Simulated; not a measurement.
# SrCaHfTiO6: what the electrons do

Space group F-43m; the calculation finds a residual pressure of about −5 GPa at this fixed cell. The cell comes from a database of computed structures, not from a measurement.

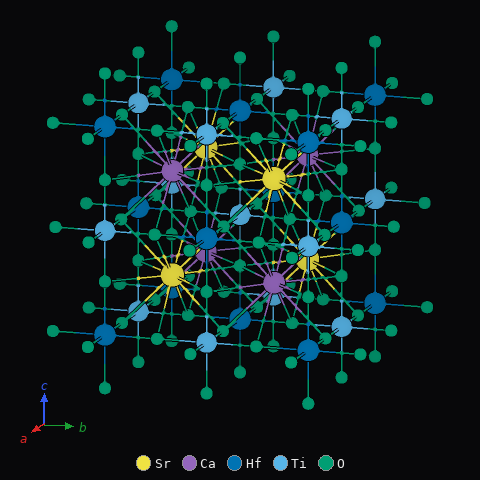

The conventional cell.

```xyz
40
Lattice="8.0371 0.0000 0.0000 0.0000 0.0000 -8.0371 0.0000 8.0371 0.0000" Properties=species:S:1:pos:R:3 pbc="T T T"
Sr    2.0093    2.0093   -6.0278
Sr    6.0278    6.0278   -6.0278
Sr    6.0278    2.0093   -2.0093
Sr    2.0093    6.0278   -2.0093
Ca    6.0278    2.0093   -6.0278
Ca    2.0093    6.0278   -6.0278
Ca    2.0093    2.0093   -2.0093
Ca    6.0278    6.0278   -2.0093
Hf    4.0185    0.0000   -4.0185
Hf    0.0000    4.0185   -4.0185
Hf    0.0000    0.0000    0.0000
Hf    4.0185    4.0185    0.0000
Ti    0.0000    0.0000   -4.0185
Ti    4.0185    4.0185   -4.0185
Ti    4.0185    0.0000    0.0000
Ti    0.0000    4.0185    0.0000
O     6.0771    0.0000   -4.0185
O     2.0585    4.0185   -4.0185
O     2.0585    0.0000    0.0000
O     6.0771    4.0185    0.0000
O     1.9600    0.0000   -4.0185
O     5.9785    4.0185   -4.0185
O     5.9785    0.0000    0.0000
O     1.9600    4.0185    0.0000
O     4.0185    0.0000   -6.0771
O     0.0000    4.0185   -6.0771
O     0.0000    0.0000   -2.0585
O     4.0185    4.0185   -2.0585
O     0.0000    0.0000   -5.9785
O     4.0185    4.0185   -5.9785
O     4.0185    0.0000   -1.9600
O     0.0000    4.0185   -1.9600
O     4.0185    2.0585   -4.0185
O     0.0000    6.0771   -4.0185
O     0.0000    2.0585    0.0000
O     4.0185    6.0771    0.0000
O     0.0000    1.9600   -4.0185
O     4.0185    5.9785   -4.0185
O     4.0185    1.9600    0.0000
O     0.0000    5.9785    0.0000
```

Theory: DFT PBEsol, scalar-relativistic, plane waves, PAW.

Core electrons are frozen (PAW), so the maps are meaningful between the atoms, not at the nuclei.

### 1. Bonding charge

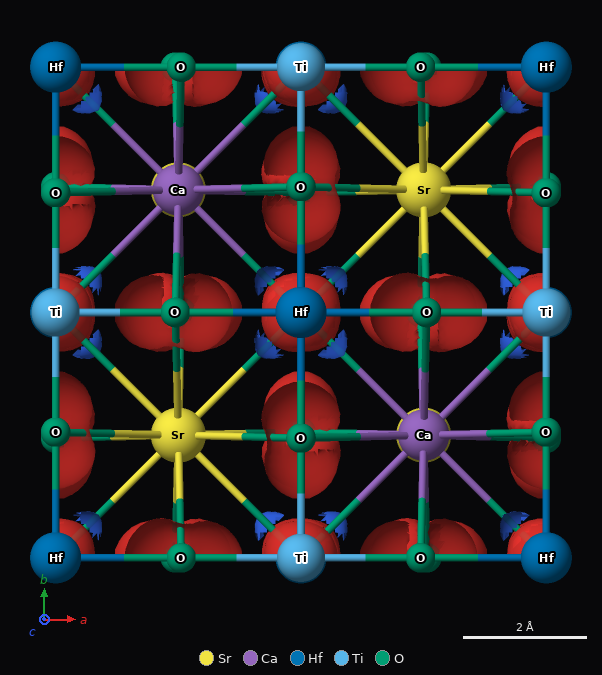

Density of the crystal less the sum of free-atom densities: red surfaces at +0.1 and blue ones at −0.1 e/Å³, in the conventional cell seen along the c axis (the regions close to the nuclei are left out). Cores are masked to 1.0 Å (Sr), 1.0 Å (Ca), 1.0 Å (Hf), 1.0 Å (Ti) and 0.6 Å (O).

Question: Describe the bonding charge.

Answer: O–Ti (1.96 Å): Δρ is +0.12 e/Å³ at the midpoint (inside or at the edge of a masked core, so read it with care). Hf–O (2.06 Å): Δρ is +0.05 e/Å³ at the midpoint (inside or at the edge of a masked core, so read it with care). Ca–O (2.84 Å): Δρ is −0.019 e/Å³ at the midpoint, so little or no bond charge builds up halfway. O–Sr (2.84 Å): Δρ is −0.012 e/Å³ at the midpoint, so little or no bond charge builds up halfway. Over the whole cell, outside the masked cores, the largest gain lies at the edge of the masked core of O, and the largest loss lies at the edge of the masked core of Hf. In all about 0.27 e an atom is rearranged against the free atoms. Bader charges: Sr +1.59, Ca +1.61, Hf +2.54, Ti +2.26 and O −1.33 e.

### 2. One group of states

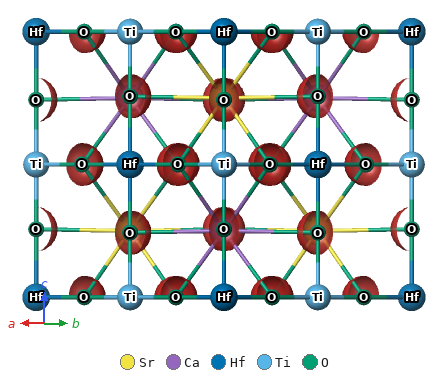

Density of the Kohn–Sham states from −4.6 to 0.0 eV about the valence-band maximum (the whole upper valence band), scaled to one electron a cell: red surface at 0.03 1/Å³, in the conventional cell seen along [110].

Question: Which atoms and orbitals make up these states?

Answer: Löwdin projections on the PAW files' atomic orbitals give O 2p (85 %).
In space (atomic cells sized by Bader volumes) the density divides as O about 90 %, Ti little, Hf little, Sr little and Ca little.
The group holds 36 electrons when full, in the cell of the calculation (10 atoms).

### 3. Taking out a sublattice

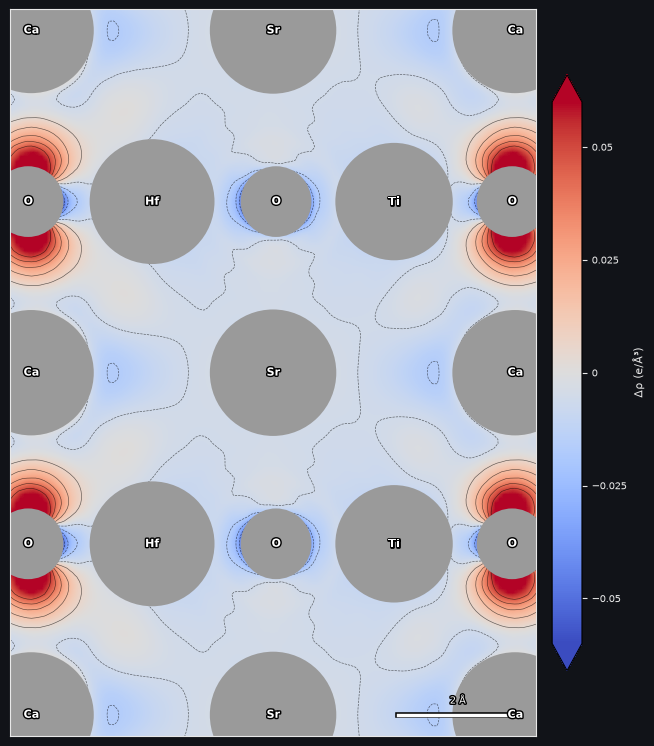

Density of the crystal less the densities of its Ca sublattice and of the rest (Sr, Hf, Ti and O), each computed alone with the atoms in place (the rest with spin, the Ca sublattice without): a map on the (011) plane of the conventional cell, with grey discs over the atomic cores. Cores are masked to 1.0 Å (Sr), 1.0 Å (Ca), 1.0 Å (Hf), 1.0 Å (Ti) and 0.6 Å (O).

Question: How does charge move when the Ca sublattice is put in?

Answer: Over the whole cell, outside the masked cores, the largest gain lies at the edge of the masked core of O, and the largest loss lies at the edge of the masked core of O.
About 0.6 e is rearranged for each Ca atom.
By Bader's partition Ca carries +1.61 e, so it gives electrons to the rest.

Question: How much energy binds the Ca sublattice to the rest, with both frozen?

Answer: E(crystal) − E(Ca sublattice) − E(rest) is −10.1 eV for each Ca atom (negative: bound). The references are the frozen sublattices, not the elements, so this isn't a formation energy. A moment in a sublattice run without spin would make it less negative.

Cost: 4 timed runs behind this took 2.4 to 76 s of wall time each, on 2 threads of Intel Xeon at 2.7 GHz. Launch command: `dft run input.yaml --threads 2 --pin off --max-ram 4096MiB --backend cpu --events-out ev --progress --plain --runs-dir out`. The hosts were shared, and the program was a development build.
